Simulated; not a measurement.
# Magnetic order in a calculation of CoPd

CoPd (space group R3̄m, No. 166). Collinear spins, PBEsol. Arrows show the moments; their direction in space is only a way to draw them. Other atoms are drawn small. Thin lines mark a cell that repeats in the calculation.

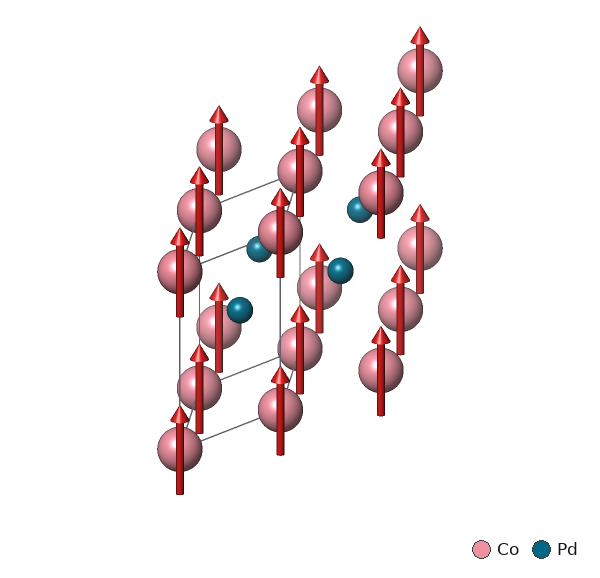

The Co atoms carry 1.96 μB each, as the program attributes them to the atoms. Weaker moments, up to 0.30 μB on Pd, have no arrow. The cell that ran holds one such atom, so the moments of all Co atoms are parallel by construction. Whether this order is the lowest in energy takes runs of other orders to tell.

Measured cost: 3 min on 2 threads of Arm Neoverse V2, shared host (SCF and magnetic anisotropy, from a saved state, PBEsol, spin-polarised, CoPd, 2 atoms, k-mesh 20×20×20, cutoff 420 eV). The earlier runs whose files it reads are not counted.
